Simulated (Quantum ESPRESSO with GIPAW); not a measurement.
# Chemical-shift anisotropy of ¹³C in CO₂

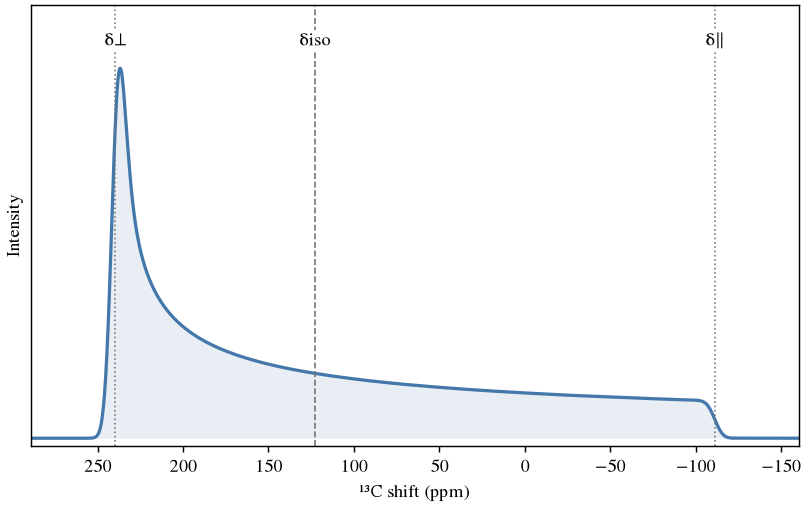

CO₂ (space group P4₁2₁2, No. 92). GIPAW with PBEsol, as programmed for Quantum ESPRESSO, gave the shielding tensors, after the atoms had been relaxed in the given cell. Shifts (zero: tetramethylsilane) follow from the shieldings by a line fitted to 6 measured values of other solids, which scatter about it by 0.8 ppm. The plot shows what the C site would give in a powder that doesn't spin, from the shielding tensor alone; couplings to other nuclei are left out, and 8.8 ppm of broadening is added.

Each C atom has two O at 1.17 Å. Two of the three principal shifts coincide, so the pattern has one high edge at δ⊥ = 239.7 ppm, where the field lies across the unique axis, and runs out at δ∥ = −111.3 ppm, where it lies along it. Far more crystallites have the axis across the field than along it, which is why the edge at δ⊥ is the high one. The span is 351.3 ppm and the skew 1.00. Fast spinning at the magic angle would gather all this into one line at the mean, 122.7 ppm. CO₂ is solid only when cold or compressed.

Values given without a source come from calculations.

Wall times in the study that this comes from, which may hold more runs than are used here (PBEsol, CO2, 12 atoms, k-mesh 3×3×2, cutoff 55 Ry), all on 4 MPI ranks of Arm Neoverse V1, shared host:

| program | run | wall time |
| --- | --- | --- |
| Quantum ESPRESSO's pw.x | SCF | 70 s |
| Quantum ESPRESSO's gipaw.x | NMR shieldings | 2.3 min |

Each time is that of one step. Some steps read the files of earlier runs, which need not all be listed here.

[This study's Quantum ESPRESSO runs used a patched development version (8.0dev).]
